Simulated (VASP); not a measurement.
# Geometry relaxation, with input and output: TiAl (part 1 of 2)

The run: geometry relaxation of TiAl (P4/mmm, 2 atoms in the cell). Method and program: Kohn-Sham DFT of a periodic cell, PBE, VASP PAW PBE potentials, recommended, no spin polarisation (VASP 6.6.1).

The structure derives from an entry of the Crystallography Open Database.

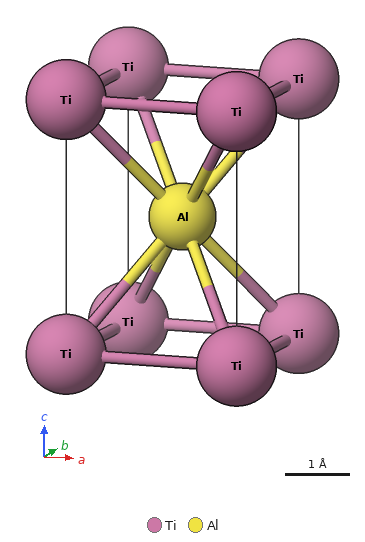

Fig. 1: The input geometry (ball-and-stick view of the cell of the calculation, seen slightly off an axis). Near neighbours in the crystal (not all of them lie inside the picture): Ti has 8 Al at 2.85 Å and 4 Ti at 2.84 Å; Al has 4 Al at 2.84 Å and 8 Ti at 2.85 Å.

Results in brief:

- outcome: converged
- space group (tolerance 0.01 Å): P4/mmm (123)
- electrons treated: 15
- free energy: −12.3966 eV
- Fermi energy: 8.323 eV
- gap on the k-point mesh: none (metallic)
- pressure: 0.01 GPa
- final volume: 32.45 Å³
- largest force (length of the vector) at the end: under 0.001 eV/Å
- final cell: a = 2.821 Å, b = 2.821 Å, c = 4.077 Å, α = 90.00°, β = 90.00°, γ = 90.00°
- hardware: 1 thread of Intel Xeon (Granite Rapids), 176 GiB of memory available, shared host
- wall time: 70 s
- peak memory: 0.22 GiB

INCAR:
```
ALGO = Normal ; EDIFF = 1E-6
EDIFFG = -0.01 ; ENCUT = 520
GGA = PE ; IBRION = 2
ISIF = 3 ; ISMEAR = 0
LASPH = True ; LCHARG = False
LREAL = False ; LWAVE = False
NELM = 120 ; NSW = 90
PREC = Accurate ; SIGMA = 0.1
```

KPOINTS:
```
k-points
0
Gamma
  15 15 11
```

POSCAR:
```
TiAl
1.0
    2.8373000000      0.0000000000      0.0000000000
    0.0000000000      2.8373000000      0.0000000000
    0.0000000000      0.0000000000      4.0591000000
Ti Al
1 1
Direct
    0.0000000000      0.0000000000      0.0000000000
    0.5000000000      0.5000000000      0.5000000000
```

Command:
```bash
cat potpaw_PBE.64/Ti_sv/POTCAR potpaw_PBE.64/Al/POTCAR > POTCAR
mpirun -np 1 vasp_std > vasp.out
```

OSZICAR:
```
N       E                     dE             d eps       ncg     rms          rms(c)
DAV:   1     0.900389529364E+02    0.90039E+02   -0.75215E+03  4752   0.138E+03
DAV:   2    -0.787067928110E+01   -0.97910E+02   -0.95389E+02  4812   0.334E+02
DAV:   3    -0.138024991436E+02   -0.59318E+01   -0.56653E+01  7627   0.788E+01
DAV:   4    -0.140070551954E+02   -0.20456E+00   -0.20267E+00  5982   0.128E+01
DAV:   5    -0.140169694445E+02   -0.99142E-02   -0.98988E-02  6996   0.251E+00    0.961E+00
DAV:   6    -0.125627126852E+02    0.14543E+01   -0.13072E+01  5799   0.389E+01    0.340E+00
DAV:   7    -0.124087913739E+02    0.15392E+00   -0.12836E+00  5462   0.121E+01    0.186E+00
DAV:   8    -0.123972997004E+02    0.11492E-01   -0.15696E-01  5413   0.444E+00    0.511E-01
DAV:   9    -0.123953381887E+02    0.19615E-02   -0.27603E-02  5662   0.219E+00    0.250E-01
DAV:  10    -0.123955286369E+02   -0.19045E-03   -0.18380E-03  5899   0.507E-01    0.530E-02
DAV:  11    -0.123955077938E+02    0.20843E-04   -0.40848E-04  5927   0.220E-01    0.453E-02
DAV:  12    -0.123955118053E+02   -0.40115E-05   -0.28244E-05  5489   0.598E-02    0.138E-02
DAV:  13    -0.123955115160E+02    0.28935E-06   -0.13342E-06  4153   0.146E-02
   1 F= -.12395512E+02 E0= -.12391052E+02  d E =-.123955E+02
       N       E                     dE             d eps       ncg     rms          rms(c)
DAV:   1    -0.124260730529E+02   -0.30561E-01   -0.65528E-01  5703   0.130E+01    0.151E+00
DAV:   2    -0.123997619966E+02    0.26311E-01   -0.22455E-01  5729   0.604E+00    0.387E-01
DAV:   3    -0.123954890939E+02    0.42729E-02   -0.25157E-02  5554   0.153E+00    0.147E-01
DAV:   4    -0.123955970191E+02   -0.10793E-03   -0.43158E-03  5847   0.560E-01    0.881E-02
DAV:   5    -0.123959861440E+02   -0.38912E-03   -0.55733E-04  6432   0.185E-01    0.431E-02
DAV:   6    -0.123961608485E+02   -0.17470E-03   -0.50879E-04  7393   0.113E-01    0.262E-02
DAV:   7    -0.123961708674E+02   -0.10019E-04   -0.30836E-05  5390   0.554E-02    0.563E-03
DAV:   8    -0.123961704050E+02    0.46236E-06   -0.27242E-06  4799   0.186E-02
   2 F= -.12396170E+02 E0= -.12391775E+02  d E =-.658889E-03
       N       E                     dE             d eps       ncg     rms          rms(c)
DAV:   1    -0.123991334829E+02   -0.29626E-02   -0.60933E-02  5718   0.399E+00    0.465E-01
DAV:   2    -0.123967081840E+02    0.24253E-02   -0.22351E-02  5803   0.189E+00    0.121E-01
DAV:   3    -0.123962653963E+02    0.44279E-03   -0.25782E-03  5574   0.491E-01    0.430E-02
DAV:   4    -0.123962766356E+02   -0.11239E-04   -0.38642E-04  5775   0.164E-01    0.261E-02
DAV:   5    -0.123963122212E+02   -0.35586E-04   -0.56738E-05  6531   0.552E-02    0.141E-02
DAV:   6    -0.123963252225E+02   -0.13001E-04   -0.44396E-05  7307   0.341E-02    0.742E-03
DAV:   7    -0.123963254326E+02   -0.21016E-06   -0.25677E-06  4689   0.156E-02
   3 F= -.12396325E+02 E0= -.12391911E+02  d E =-.813917E-03
       N       E                     dE             d eps       ncg     rms          rms(c)
DAV:   1    -0.123973107460E+02   -0.98552E-03   -0.31761E-02  4920   0.296E+00    0.199E-01
DAV:   2    -0.123967114510E+02    0.59930E-03   -0.26582E-03  5106   0.618E-01    0.910E-02
DAV:   3    -0.123965814170E+02    0.13003E-03   -0.34358E-04  5668   0.226E-01    0.436E-02
DAV:   4    -0.123965505328E+02    0.30884E-04   -0.68659E-05  6411   0.966E-02    0.918E-03
DAV:   5    -0.123965499259E+02    0.60686E-06   -0.84858E-06  5344   0.307E-02
   4 F= -.12396550E+02 E0= -.12392125E+02  d E =-.224493E-03
       N       E                     dE             d eps       ncg     rms          rms(c)
DAV:   1    -0.123970765571E+02   -0.52602E-03   -0.19177E-02  4923   0.230E+00    0.154E-01
DAV:   2    -0.123967182587E+02    0.35830E-03   -0.16026E-03  5110   0.479E-01    0.706E-02
DAV:   3    -0.123966405626E+02    0.77696E-04   -0.20644E-04  5683   0.175E-01    0.339E-02
DAV:   4    -0.123966218693E+02    0.18693E-04   -0.41125E-05  6370   0.749E-02    0.716E-03
DAV:   5    -0.123966214364E+02    0.43292E-06   -0.52109E-06  5390   0.239E-02
   5 F= -.12396621E+02 E0= -.12392187E+02  d E =-.296004E-03
       N       E                     dE             d eps       ncg     rms          rms(c)
DAV:   1    -0.123967315056E+02   -0.10964E-03   -0.44147E-03  4932   0.110E+00    0.735E-02
DAV:   2    -0.123966496924E+02    0.81813E-04   -0.36773E-04  5115   0.229E-01    0.339E-02
DAV:   3    -0.123966319464E+02    0.17746E-04   -0.47278E-05  5677   0.839E-02    0.163E-02
DAV:   4    -0.123966276062E+02    0.43402E-05   -0.94253E-06  6250   0.359E-02    0.344E-03
DAV:   5    -0.123966274172E+02    0.18909E-06   -0.11306E-06  3609   0.117E-02
   6 F= -.12396627E+02 E0= -.12392188E+02  d E =-.301985E-03
```

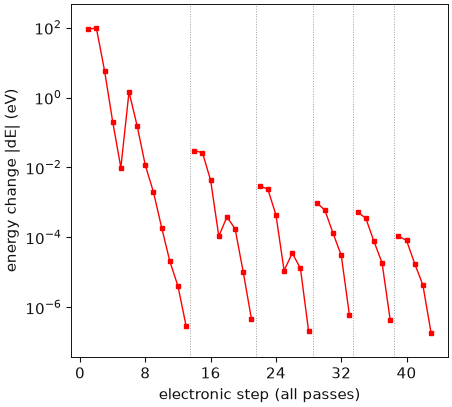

Fig. 2: Convergence of the self-consistent field: energy change |dE| against the electronic step. Each stretch between dotted lines is the SCF of one geometry step of a relaxation. The 6 ionic steps take 5 to 13 electronic steps each. The density is held fixed in the first few steps, and dE rises again when its update begins.

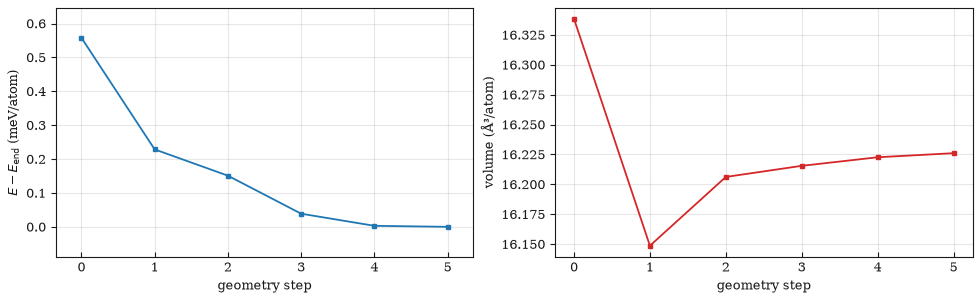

Fig. 3: Progress of the relaxation, step by step (steps are counted from 0).

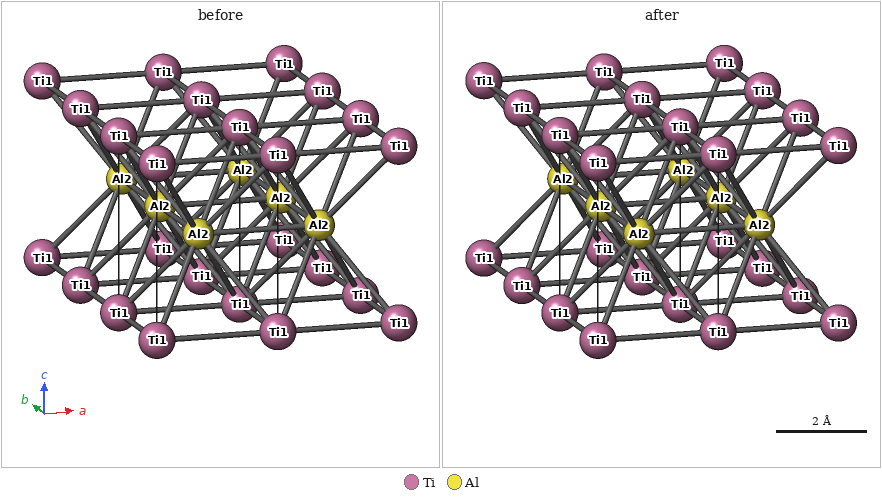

Fig. 4: Before (left) and after (right) the relaxation, at one scale (ball-and-stick view of the cell of the calculation, repeated 2 × 3 × 1, seen slightly off an axis). The atoms keep their places relative to the cell (all moves are under 0.005 Å). Cell: a = b 2.837 → 2.821 Å (−0.6 %), c 4.059 → 4.077 Å (+0.4 %). Volume −0.7 %. Distances before and after: Ti1–Ti1 2.837 → 2.821 Å, Al2–Al2 2.837 → 2.821 Å. The space group stays P4/mmm (No. 123). The energy falls by 0.6 meV per atom in 5 geometry steps. All forces vanish by symmetry, so only the cell relaxes. (Atoms are counted from 1 in the order of the input.)

Parts of OUTCAR:
```
EDIFF = 1E-6
   EDIFFG = -0.01
   ENCUT = 520
   GGA = PE
   IBRION = 2
   ISIF = 3
   ISMEAR = 0
   LASPH = True
   LREAL = False
   NELM = 120
   NSW = 90
   PREC = Accurate

 ion  position               nearest neighbor table
   1  0.000  0.000  0.000-   2 2.85   2 2.85   2 2.85   2 2.85   2 2.85   2 2.85   2 2.85   2 2.85

   2  0.500  0.500  0.500-   1 2.85   1 2.85   1 2.85   1 2.85   1 2.85   1 2.85   1 2.85   1 2.85

  LATTYP: Found a simple tetragonal cell.
 ALAT       =     2.8373000000
 C/A-ratio  =     1.4306206605

  Lattice vectors:

 A1 = (   2.8373000000,   0.0000000000,   0.0000000000)
 A2 = (   0.0000000000,   2.8373000000,   0.0000000000)
 A3 = (   0.0000000000,   0.0000000000,   4.0591000000)

Analysis of symmetry for initial positions (statically):
=====================================================================
 Subroutine PRICEL returns:
 Original cell was already a primitive cell.

 Routine SETGRP: Setting up the symmetry group for a
 simple tetragonal supercell.

 Subroutine GETGRP returns: Found 16 space group operations
 (whereof 16 operations were pure point group operations)
 out of a pool of 16 trial point group operations.

The static configuration has the point symmetry D_4h.

Analysis of symmetry for dynamics (positions and initial velocities):
=====================================================================
 Subroutine PRICEL returns:
 Original cell was already a primitive cell.

 Routine SETGRP: Setting up the symmetry group for a
 simple tetragonal supercell.

 Subroutine GETGRP returns: Found 16 space group operations
 (whereof 16 operations were pure point group operations)
 out of a pool of 16 trial point group operations.

The dynamic configuration has the point symmetry D_4h.

 Subroutine INISYM returns: Found 16 space group operations
 (whereof 16 operations are pure point group operations),
 and found     1 'primitive' translations

----------------------------------------------------------------------------------------

                                     Primitive cell

  volume of cell :      32.6769

  direct lattice vectors                    reciprocal lattice vectors
     2.837300000  0.000000000  0.000000000     0.352447750  0.000000000  0.000000000
     0.000000000  2.837300000  0.000000000     0.000000000  0.352447750  0.000000000
     0.000000000  0.000000000  4.059100000     0.000000000  0.000000000  0.246360031

  length of vectors
     2.837300000  2.837300000  4.059100000     0.352447750  0.352447750  0.246360031

  position of ions in fractional coordinates (direct lattice)
     0.000000000  0.000000000  0.000000000
     0.500000000  0.500000000  0.500000000

  ion indices of the primitive-cell ions
   primitive index   ion index
                 1           1
                 2           2

----------------------------------------------------------------------------------------

 KPOINTS: k-points

Automatic generation of k-mesh.
 Grid dimensions read from file:
 generate k-points for:   15   15   11

 Generating k-lattice:

  Cartesian coordinates                     Fractional coordinates (reciprocal lattice)
     0.023496517  0.000000000  0.000000000     0.066666667  0.000000000  0.000000000
     0.000000000  0.023496517  0.000000000     0.000000000  0.066666667  0.000000000
     0.000000000  0.000000000  0.022396366     0.000000000  0.000000000  0.090909091

  Length of vectors
     0.023496517  0.023496517  0.022396366

  Shift w.r.t. Gamma in fractional coordinates (k-lattice)
     0.000000000  0.000000000  0.000000000

 Subroutine IBZKPT returns following result:
 ===========================================

 Found    216 irreducible k-points:

 Following reciprocal coordinates:
            Coordinates               Weight
  0.000000  0.000000  0.000000      1.000000
  0.066667  0.000000  0.000000      4.000000
  0.133333  0.000000  0.000000      4.000000
  0.200000  0.000000  0.000000      4.000000
  0.266667  0.000000  0.000000      4.000000
  0.333333  0.000000  0.000000      4.000000
  0.400000  0.000000  0.000000      4.000000
  0.466667  0.000000  0.000000      4.000000
  0.066667  0.066667  0.000000      4.000000
  0.133333  0.066667  0.000000      8.000000
  0.200000  0.066667  0.000000      8.000000
  0.266667  0.066667  0.000000      8.000000
  0.333333  0.066667  0.000000      8.000000
  0.400000  0.066667  0.000000      8.000000
  0.466667  0.066667  0.000000      8.000000
  0.133333  0.133333  0.000000      4.000000
  0.200000  0.133333  0.000000      8.000000
  0.266667  0.133333  0.000000      8.000000
  0.333333  0.133333  0.000000      8.000000
  0.400000  0.133333  0.000000      8.000000
  0.466667  0.133333  0.000000      8.000000
  0.200000  0.200000  0.000000      4.000000
  0.266667  0.200000  0.000000      8.000000
  0.333333  0.200000  0.000000      8.000000
 [... further k-points ...]
   k-points           NKPTS =    216   k-points in BZ     NKDIM =    216   number of bands    NBANDS=     11
   number of dos      NEDOS =    301   number of ions     NIONS =      2
   total plane-waves  NPLWV =  17280
   dimension x,y,z NGX =    24 NGY =   24 NGZ =   30
   dimension x,y,z NGXF=    48 NGYF=   48 NGZF=   60
   ions per type =               1   1
   NGX,Y,Z   is equivalent  to a cutoff of  14.06, 14.06, 12.29 a.u.
   NGXF,Y,Z  is equivalent  to a cutoff of  28.12, 28.12, 24.57 a.u.
 SYSTEM =  unknown system
   PREC   = accura    normal or accurate (medium, high low for compatibility)
   ISTART =      0    job   : 0-new  1-cont  2-samecut
   ICHARG =      2    charge: 1-file 2-atom 10-const
   ISPIN  =      1    spin polarized calculation?
   LNONCOLLINEAR =      F non collinear calculations
   LSORBIT =      F    spin-orbit coupling
   LASPH  =      T    aspherical Exc in radial PAW
   ENCUT  =  520.0 eV  38.22 Ry    6.18 a.u.   5.28  5.28  7.55*2*pi/ulx,y,z
   NELM   =    120;   NELMIN=  2; NELMDL= -5     # of ELM steps
   EDIFF  = 0.1E-05   stopping-criterion for ELM
   LREAL  =      F    real-space projection
   EDIFFG = -.1E-01   stopping-criterion for IOM
   NSW    =     90    number of steps for IOM
   IBRION =      2    ionic relax: 0-MD 1-quasi-New 2-CG
   NFREE  =      1    steps in history (QN), initial steepest desc. (CG)
   ISIF   =      3    stress and relaxation
   ISYM   =      2    0-nonsym 1-usesym 2-fastsym
   POTIM  = 0.5000    time-step for ionic-motion
   TEBEG  =    0.0;   TEEND  =   0.0 temperature during run
   PSTRESS=    0.0 pullay stress
   NELECT =      15.0000    total number of electrons
   NUPDOWN=      -1.0000    fix difference up-down
   EMIN   =  10.00;   EMAX   =-10.00  energy-range for DOS
   EFERMI =   0.00;   METHOD = LEGACY
   ISMEAR =     0;   SIGMA  =   0.10  broadening in eV -4-tet -1-fermi 0-gaus
   EFERMI_NEDOS =   21; number of points for ismear=-14 and -15
   IALGO  =     38    algorithm
   IMIX   =      4    mixing-type and parameters
     AMIX     =   0.40;   BMIX     =  1.00
     AMIX_MAG =   1.60;   BMIX_MAG =  1.00
  volume/ion in A,a.u.               =      16.34       110.26
  Fermi-wavevector in a.u.,A,eV,Ry     =   1.262870  2.386477 21.699109  1.594840
  Thomas-Fermi vector in A             =   2.396256
   LORBIT       =      0    0 simple, 1 ext, 2 COOP (PROOUT), +10 PAW based schemes
   GGA     = PE    functional components
   LHFCALC =     F    Hartree Fock is set to
   AEXX    =    0.0000 exact exchange contribution
   IVDW    =     0    specifies the selected vdW correction
   LEPSILON=     F    determine dielectric tensor
   LRPA    =     F    only Hartree local field effects (RPA)
 conjugate gradient relaxation of ions
 non-spin polarized calculation
 Gauss-broadening in eV      SIGMA  =   0.10
  energy-cutoff  :      520.00
  volume of cell :       32.68
 maximum number of plane-waves:       897
 NGX is ok and might be reduce to    24
   NGX = 11   NGY = 11   NGZ = 15

--------------------------------------- Ionic step        1  -------------------------------------------

 number of electron      15.0000002 magnetization

 Free energy of the ion-electron system (eV)
  ---------------------------------------------------
  ext. energy  EPLUGINS =         0.00000000
  ---------------------------------------------------
  free energy    TOTEN  =       -12.39551152 eV

  energy without entropy =      -12.38659193  energy(sigma->0) =      -12.39105172

------------------------ aborting loop because EDIFF is reached ----------------------------------------
```
